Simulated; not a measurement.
# SrCo$_{2}$As$_{2}$: single-point calculation

System: SrCo$_{2}$As$_{2}$ (I4/mmm, 5 atoms in the cell).
Method: DFT PBEsol, scalar-relativistic, plane waves, PAW, spin-polarised.

The structure derives from a Materials Project entry. It belongs to a series of runs on one base structure; here: the database's cell and atoms. Figures and captions count atoms from 1; the log counts them from 0 in places.

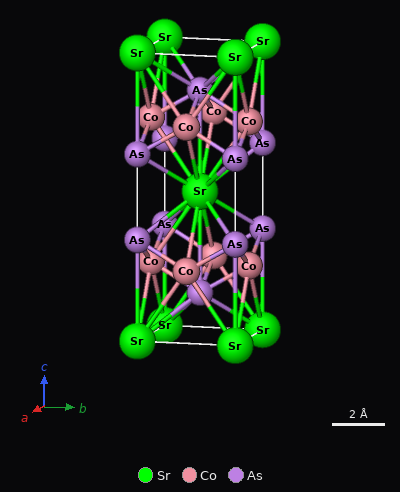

Fig. 1: The structure (ball-and-stick view of the cell 2 times as large as that of the calculation, set on its symmetry axes, seen slightly off an axis). An atom can appear more than once, as a periodic image.

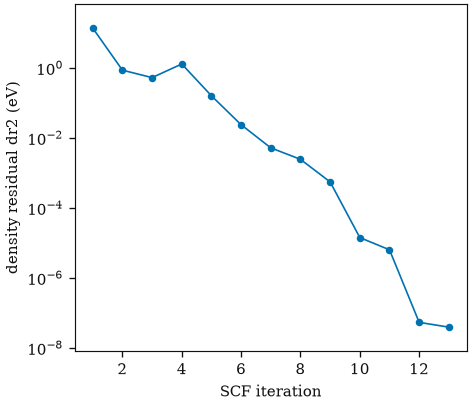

Fig. 2: Convergence of the self-consistent field: density residual dr2 against the SCF iteration. The residual comes down, with one marked jump up, by a factor of about 2.5, at step 4.

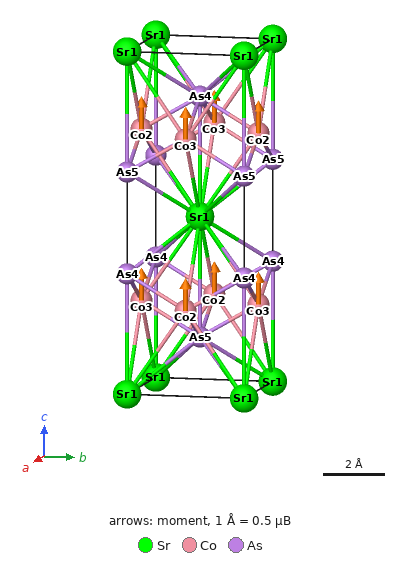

Fig. 3: Magnetic moments of the sites as orange arrows (ball-and-stick view of the cell 2 times as large as that of the calculation, set on its symmetry axes, seen slightly off an axis; atoms are numbered from 1 in the order of the input); small moments hardly show. The run is collinear, so the axis drawn is arbitrary. Site moments: Co2, Co3 (0.54 μB). They are counted near the atoms and needn't add up to the moment of the cell.

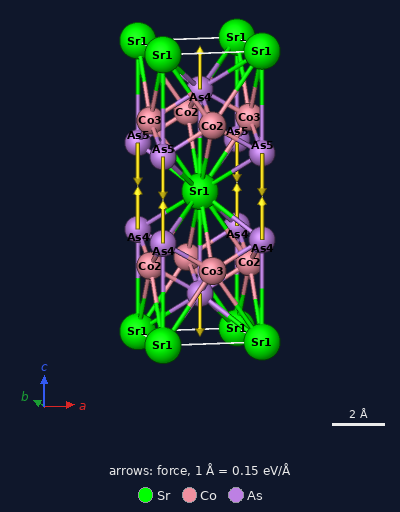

Fig. 4: Forces on the atoms as yellow arrows (ball-and-stick view of the cell 2 times as large as that of the calculation, set on its symmetry axes, seen slightly off an axis; atoms are numbered from 1 in the order of the input). The largest act on As4, As5 (0.26 eV/Å). The geometry is not a stationary point of this energy.

The input that produced these results follows, with the program's output.

## The input
```yaml
crystal:
  lattice:
    - [-1.9907572976, 1.9907572976, 5.7243631815]
    - [1.9907572976, -1.9907572976, 5.7243631815]
    - [1.9907572976, 1.9907572976, -5.7243631815]
  atoms:
    - { symbol: Sr, position: [0.0, 0.0, 0.0] }
    - { symbol: Co, position: [0.75, 0.25, 0.5], spin: 0.48 }
    - { symbol: Co, position: [0.25, 0.75, 0.5], spin: 0.48 }
    - { symbol: As, position: [0.35135471, 0.35135471, 0.0] }
    - { symbol: As, position: [0.64864529, 0.64864529, 0.0] }
basis:
  ecutwfc: 420
kpoints:
  mp_grid: { grid: [12, 12, 12] }
hamiltonian:
  xc: pbesol
scf:
  occupations: { method: gaussian, width: 0.1 }
output:
  forces: true
  stress: true
  eigenvalues: true
  populations: true
magnetization:
  spin_polarized: true
```

Launched with:
```bash
dft run input.yaml --threads 2 --pin off --max-ram 5120MiB --backend cpu --events-out ev --progress --plain --runs-dir out
```

## What the program printed
```
basis.fft_grid_basis auto: the FFT boxes are laid along the combinations [[1, 0, 1], [0, 1, 1], [0, 0, 1]] of the cell's own vectors, 3.982, 3.982 and 6.379 Å long. The dense box has 27×27×45 points. Along the cell's own vectors, as sized, it would have 45×45×45, 2.78 times as many. Of the 16 symmetry operations that the crystal satisfies within crystal.symmetry.tolerance (time reversal apart; of a slab, those that keep its plane) the dense box along the cell's own vectors carries 16, and the one as laid loses 12 of those. basis.fft_grid_basis: typed keeps the cell's own vectors: state it where this run's energies or levels are differenced outside the engine with another run's, or held beside a run that keeps those vectors.
Engine: dft, x86_64-unknown-linux-gnu
Pseudopotentials: kind: paw
Pseudopotential: Sr, paw, valence charge 10, recommended cutoff 420 eV (normal), Sr.paw
Pseudopotential: Co, paw, valence charge 17, recommended cutoff 420 eV (normal), Co.paw
Pseudopotential: As, paw, valence charge 15, recommended cutoff 420 eV (normal), As.paw
Functional definition: PBEsol
  exchange = pbesol_x
  correlation = pbesol_c
Crystal: 5 atoms, lattice volume = 90.745 Å³
Basis set: ecut = 420 eV, 1807 PW (Γ), FFT grids on a1+a3, a2+a3, a3, exchange–correlation on 54×54×90 points (8 copies of the dense FFT grid, shifted against one another)
Bands: 45, of which v1, the nominal top of the filled ones, is band 37 counted from 1 (36 counted from 0)
Symmetry: 16 space group operations
Space group: I4/mmm (ITA 139), of the structure as read, at distance tolerance 4.5e-5 Å
Magnetic group: BNS 139.531 (UNI 1191), of the structure as read, at distance tolerance 4.5e-5 Å
k-points: 163 of 1728
Non-local potential: Sr, projectors of the file, l = 0: 3, l = 1: 2, l = 2: 2
Non-local potential: Co, projectors of the file, l = 0: 3, l = 1: 2, l = 2: 3, l = 3: 1
Non-local potential: As, projectors of the file, l = 0: 2, l = 1: 2, l = 2: 3, l = 3: 1
PAW form: soft (Blöchl's): semilocal exchange-correlation on the pseudo side does not see the compensation charge
PAW frozen core: Sr, regenerated for the run's functional, and the local potential with it (the file was generated under x = pbe(κ = 0.804, μ = 0.2195149727645171), c = pbe(β = 0.06672455060314922))
PAW frozen core: Co, regenerated for the run's functional, and the local potential with it (the file was generated under x = pbe(κ = 0.804, μ = 0.2195149727645171), c = pbe(β = 0.06672455060314922))
PAW frozen core: As, regenerated for the run's functional, and the local potential with it (the file was generated under x = pbe(κ = 0.804, μ = 0.2195149727645171), c = pbe(β = 0.06672455060314922))
PAW one-centre angular grid: Sr, 110 points (default); XC on 64 Gauss nodes
PAW one-centre angular grid: Co, 590 points (default); XC on 64 Gauss nodes
PAW one-centre angular grid: As, 590 points (default); XC on 64 Gauss nodes
Initial density: superposition of atomic densities (chi_scale 0.1, normalization cell, long waves kept (reshape's long-wave potential 0.01 eV rms))
Starting moments: Σ|m| = 0.96 μB on 2 of 5 sites
Initial wavefunctions: pseudopotential atomic-orbital guess
Functional: x = pbesol(κ = 0.804, μ = 0.12345679012345678), c = pbesol(β = 0.046)
SCF iter   1: F=—  HF=-23308.194938 eV  |F-HF|=—  |Δ(HF+E_count)|=         —  Δρ=9.22e-2 (↑9.22e-2 ↓4.54e-2)  dr2=1.37e1  dr2_m=5.24e-1  M=0.143 μB ∫|m|=0.244 μB  β_m=0.30  ethr=3.10e-3  ⟨swp⟩=7.5  Hψ=62885  notcnv=0  defer=19
Mixer restart at iter 1: flushing history
preconditioner: auto → Kerker (q_TF=auto, 2.637 Å⁻¹)  [metal: Δε(μ)=0.002 eV  Ē_g=8.891 eV  σ=0.100 eV  W_gap=0.01  n_scr=32 (ndim 8)  ℏωp=23.4 eV  f_vac=0.000  D(μ)=3.09/eV (n_scr^D=24)]
spin=Collinear: Kerker preconditioning applied to the charge; magnetization (m = ρ↑ − ρ↓) channel mixes plain (no charge-response kernel on spin).
SCF iter   2: F=—  HF=-23304.218204 eV  |F-HF|=—  |Δ(HF+E_count)|=    3.98e0  Δρ=2.03e-2 (↑2.03e-2 ↓1.75e-2)  dr2=8.59e-1  dr2_m=1.52e-1  M=0.968 μB ∫|m|=1.044 μB  β_m=0.29  ethr=3.10e-3  ⟨swp⟩=3.0  Hψ=32986  notcnv=0  defer=566
SCF iter   3: F=—  HF=-23305.103057 eV  |F-HF|=—  |Δ(HF+E_count)|=   8.85e-1  Δρ=2.16e-2 (↑2.16e-2 ↓1.33e-2)  dr2=5.26e-1  dr2_m=1.49e-1  M=1.064 μB ∫|m|=1.140 μB  β_m=0.65  ethr=1.16e-3  ⟨swp⟩=2.1  Hψ=21191  notcnv=0  defer=667
SCF iter   4: F=—  HF=-23307.229719 eV  |F-HF|=—  |Δ(HF+E_count)|=    2.13e0  Δρ=2.37e-2 (↑2.37e-2 ↓1.45e-2)  dr2=1.29e0  dr2_m=2.23e-2  M=1.154 μB ∫|m|=1.227 μB  β_m=0.78  ethr=7.11e-4  ⟨swp⟩=3.0  Hψ=23344  notcnv=0  defer=668
SCF iter   5: F=—  HF=-23307.427188 eV  |F-HF|=—  |Δ(HF+E_count)|=   1.97e-1  Δρ=9.92e-3 (↑9.92e-3 ↓4.00e-3)  dr2=1.59e-1  dr2_m=3.10e-2  M=1.111 μB ∫|m|=1.184 μB  β_m=0.75  ethr=7.11e-4  ⟨swp⟩=2.3  Hψ=23008  notcnv=0  defer=703
SCF iter   6: F=—  HF=-23307.441982 eV  |F-HF|=—  |Δ(HF+E_count)|=   1.48e-2  Δρ=5.38e-3 (↑3.60e-3 ↓5.38e-3)  dr2=2.37e-2  dr2_m=1.41e-2  M=1.108 μB ∫|m|=1.187 μB  β_m=0.87  ethr=2.15e-4  ⟨swp⟩=2.0  Hψ=20648  notcnv=0  defer=703
SCF iter   7: F=—  HF=-23307.439146 eV  |F-HF|=—  |Δ(HF+E_count)|=   2.84e-3  Δρ=1.14e-3 (↑1.14e-3 ↓8.51e-4)  dr2=5.17e-3  dr2_m=2.73e-5  M=1.127 μB ∫|m|=1.222 μB  β_m=0.73  ethr=3.20e-5  ⟨swp⟩=2.1  Hψ=27624  notcnv=0  defer=695
SCF iter   8: F=—  HF=-23307.436245 eV  |F-HF|=—  |Δ(HF+E_count)|=   2.90e-3  Δρ=8.81e-4 (↑8.81e-4 ↓7.39e-4)  dr2=2.43e-3  dr2_m=8.09e-6  M=1.125 μB ∫|m|=1.222 μB  β_m=0.84  ethr=6.98e-6  ⟨swp⟩=2.0  Hψ=21995  notcnv=0  defer=691
SCF iter   9: F=—  HF=-23307.436710 eV  |F-HF|=—  |Δ(HF+E_count)|=   4.66e-4  Δρ=5.26e-4 (↑5.26e-4 ↓2.01e-4)  dr2=5.49e-4  dr2_m=2.71e-5  M=1.123 μB ∫|m|=1.220 μB  β_m=0.92  ethr=3.28e-6  ⟨swp⟩=2.2  Hψ=19252  notcnv=0  defer=689
SCF iter  10: F=—  HF=-23307.436670 eV  |F-HF|=—  |Δ(HF+E_count)|=   3.99e-5  Δρ=1.18e-4 (↑1.13e-4 ↓1.18e-4)  dr2=1.41e-5  dr2_m=9.73e-6  M=1.122 μB ∫|m|=1.220 μB  β_m=0.96  ethr=7.42e-7  ⟨swp⟩=2.0  Hψ=17424  notcnv=0  defer=688
SCF iter  11: F=—  HF=-23307.436668 eV  |F-HF|=—  |Δ(HF+E_count)|=   2.82e-6  Δρ=4.60e-5 (↑4.55e-5 ↓4.60e-5)  dr2=6.31e-6  dr2_m=2.98e-9  M=1.122 μB ∫|m|=1.221 μB  β_m=0.98  ethr=1.90e-8  ⟨swp⟩=2.0  Hψ=20553  notcnv=0  defer=689
SCF iter  12: F=—  HF=-23307.436668 eV  |F-HF|=—  |Δ(HF+E_count)|=   9.46e-8  Δρ=3.57e-6 (↑3.31e-6 ↓3.57e-6)  dr2=5.32e-8  dr2_m=5.65e-10  M=1.122 μB ∫|m|=1.221 μB  β_m=0.99  ethr=8.53e-9  ⟨swp⟩=2.0  Hψ=18342  notcnv=0  defer=688
SCF iter  13: F=-23307.436668 eV  HF=-23307.436668 eV  |F-HF|=3.18e-8  |Δ(HF+E_count)|=   1.87e-8  Δρ=3.53e-6 (↑3.44e-6 ↓3.53e-6)  dr2=3.89e-8  dr2_m=6.84e-12  M=1.122 μB ∫|m|=1.221 μB  ethr=7.19e-11  ⟨swp⟩=9.5  Hψ=62726  notcnv=0
SCF 1 converged in 13 iterations: F = -23307.436668 eV  dr2 = 3.89e-8
  greatest PAW one-centre occupation: 1.001 electrons in one spin orbital (limit 2), on the Co atom at site 2 (counted from 0), in its partial waves of l = 1
SCF converged after 13 iterations
Magnetization: 1.1222 μB (37.5611 up, 36.4389 down)
Absolute magnetization: 1.2217 μB (∫|ρ↑−ρ↓|, with the PAW one-centre terms)
Spin contamination: 0.0258 ħ² per cell (⟨S²⟩ above its minimum at these occupations)
Per-site moments (μB) at R_I (Å): [(0.012294605193789271, 1.3570152833798828), (0.5447091422788364, 0.9505061442373718), (0.5447091422788363, 0.9505061442373718), (-0.00032051796166564136, 0.9505061442373719), (-0.00032051796166571915, 0.9505061442373718)]
Free energy (F): -23307.436668 eV
Harris-Foulkes:  -23307.436668 eV  (|F-HF|=3.18e-8)
Internal energy: -23307.421947 eV  (E = F + TS)
E sigma→0 (E₀):  -23307.429307 eV
Entropy (-TS):   -0.014721 eV (-2.944 meV/atom)
Fermi energy:    12.860676 eV
--- Per-component energies (eV) ---
  E_band       = -1124.045704
  E_kinetic    = 1366.186529
  E_local      = -13066.285900  (includes V_loc(G=0)·N_el)
  E_nonlocal   = -210.057661
  E_hartree    = 6043.643738
  E_xc         = -646.048764
  E_vxc        = -731.219425  (∫ρ·V_xc dr)
  E_paw        = -9204.900233  (= ΣΔE_a)
  E_vpaw       = -569.981445  (= ΣTr[D̂ρ^β])
  E_aug_tail   = 0.000185  (compensation charges beyond the density's cutoff)
  E_ewald      = -7592.403884
  E_core_change = 2.444043  (= ΣΔE_core)
  E_smearing   = -0.014721  (= −TS)
  E_closure    = -0.000000  (closes the sum)
  Σ components = -23307.436668   (vs F -23307.436668, Δ=0.00e0)
--- Forces (eV/Å), atoms counted from 1 ---
  atom   1  Sr     0.00000000    -0.00000000    -0.00000000
  atom   2  Co    -0.00000000     0.00000000     0.00000000
  atom   3  Co    -0.00000000    -0.00000000     0.00000000
  atom   4  As     0.00000000    -0.00000000     0.25984458
  atom   5  As    -0.00000000     0.00000000    -0.25984458
  max |Σ_I F_I| component: 5.55e-17 eV/Å
--- Stress (GPa, compression-positive) ---
       -3.003311      -0.000000       0.000000
        0.000000      -3.003311      -0.000000
        0.000000       0.000000      -1.765340
  P = ⅓ Tr σ = -2.5907 GPa (-25.907 kbar)
--- Band table (eV; the first three rows and the last of 326) ---
  k-point 0 ↑: bands = ["-81.9684", "-81.9608", "-45.5516", "-45.5516", "-45.5073", "-45.5073", "-45.2031", "-45.1937", "-22.8109", "-22.8109", "-22.8101", "-22.8101", "-22.8050", "-22.8016", "-22.7955", "-22.7932", "-22.7793", "-22.7766", "-22.5065", "-4.5897", "-4.5223", "-4.5223", "-0.0974", "2.0203", "7.1950", "8.9626", "9.1079", "9.1079", "9.6170", "9.6170", "9.6543", "11.3447", "11.5451", "11.7047", "11.9593", "11.9593", "12.0364", "13.5751", "14.8268", "14.8268", "15.3985", "16.1918", "16.7242", "17.1873", "17.8001"]
  k-point 1 ↑: bands = ["-81.9681", "-81.9610", "-45.5520", "-45.5484", "-45.5106", "-45.5070", "-45.2028", "-45.1940", "-22.8111", "-22.8108", "-22.8107", "-22.8102", "-22.8050", "-22.8015", "-22.7952", "-22.7932", "-22.7792", "-22.7767", "-22.5043", "-4.5819", "-4.5471", "-4.5373", "0.0113", "2.0026", "7.3104", "8.8977", "9.0146", "9.1276", "9.3389", "9.6451", "9.7353", "11.3234", "11.5556", "11.6391", "11.7122", "11.8690", "12.2539", "13.3633", "14.1474", "15.2191", "15.9632", "16.0469", "17.2110", "17.2717", "17.8224"]
  k-point 2 ↑: bands = ["-81.9674", "-81.9617", "-45.5530", "-45.5395", "-45.5197", "-45.5062", "-45.2018", "-45.1948", "-22.8122", "-22.8116", "-22.8106", "-22.8103", "-22.8050", "-22.8013", "-22.7946", "-22.7930", "-22.7793", "-22.7770", "-22.4983", "-4.6065", "-4.5778", "-4.5617", "0.3082", "1.9637", "7.5450", "8.5210", "8.6900", "9.1672", "9.1831", "9.6894", "9.8854", "11.2398", "11.4844", "11.5255", "11.5348", "11.6483", "12.3846", "13.0252", "13.4963", "15.5680", "16.0190", "16.4456", "17.1206", "17.8075", "18.1894"]
  k-point 162 ↓: bands = ["-81.3260", "-81.3183", "-44.8632", "-44.8632", "-44.8177", "-44.8177", "-44.7010", "-44.6913", "-22.8124", "-22.8124", "-22.8092", "-22.8092", "-22.8073", "-22.8021", "-22.7939", "-22.7914", "-22.7786", "-22.7760", "-22.5000", "-4.6280", "-4.5110", "-4.5110", "0.4030", "1.3791", "7.8167", "9.1866", "9.2620", "9.2620", "9.7164", "9.7164", "10.4178", "11.4734", "12.0790", "12.4486", "12.4486", "12.7084", "13.0244", "13.1319", "14.2944", "15.2730", "15.2730", "15.6076", "17.8131", "18.0114", "18.2604"]
--- Löwdin populations: 5 sites ---
  site symbol       q [e]    m [muB]
     0     Sr      8.4211     0.0038
     1     Co     16.6441     0.5391
     2     Co     16.6441     0.5391
     3     As     15.7070     0.0294
     4     As     15.7070     0.0294
  spilling = 0.011848 (of n_electrons = 74.000000)
```

## File populations.tsv
```
# site	symbol	l	j	q_up	q_dn
# orbitals = lowdin
# n_electrons = 74.000000
# spilling = 0.011848
0	Sr	0_4S	-	0.987744	0.987825
0	Sr	0_5S	-	0.232022	0.228497
0	Sr	1_4P	-	2.992729	2.992326
1	Co	0_3S	-	0.991245	0.991275
1	Co	0_4S	-	0.294805	0.282481
1	Co	1_3P	-	2.997350	2.997224
1	Co	2_3D	-	4.308206	3.781503
2	Co	0_3S	-	0.991245	0.991275
2	Co	0_4S	-	0.294805	0.282481
2	Co	1_3P	-	2.997350	2.997224
2	Co	2_3D	-	4.308206	3.781503
3	As	0_4S	-	0.858287	0.855404
3	As	1_4P	-	2.010632	1.984194
3	As	2_3D	-	4.999247	4.999215
4	As	0_4S	-	0.858287	0.855404
4	As	1_4P	-	2.010632	1.984194
4	As	2_3D	-	4.999247	4.999215
```

## Key numbers

| quantity | value |
| --- | --- |
| outcome | converged |
| space group (tolerance 0.01 Å) | I4/mmm (139) |
| electrons treated | 74 |
| free energy | −23307.4367 eV |
| Fermi energy | 12.861 eV |
| gap on the k-point mesh | none (metallic) |
| net moment of the cell | 1.12 μB |
| integrated absolute moment | 1.22 μB |
| pressure | −2.59 GPa |
| largest force (length of the vector) | 0.260 eV/Å |
| hardware | 2 threads of Intel Xeon (Granite Rapids), 192 GiB of memory available, shared host |
| wall time | 30 s (CPU time 59 s) |
| peak memory | 1.1 GiB |
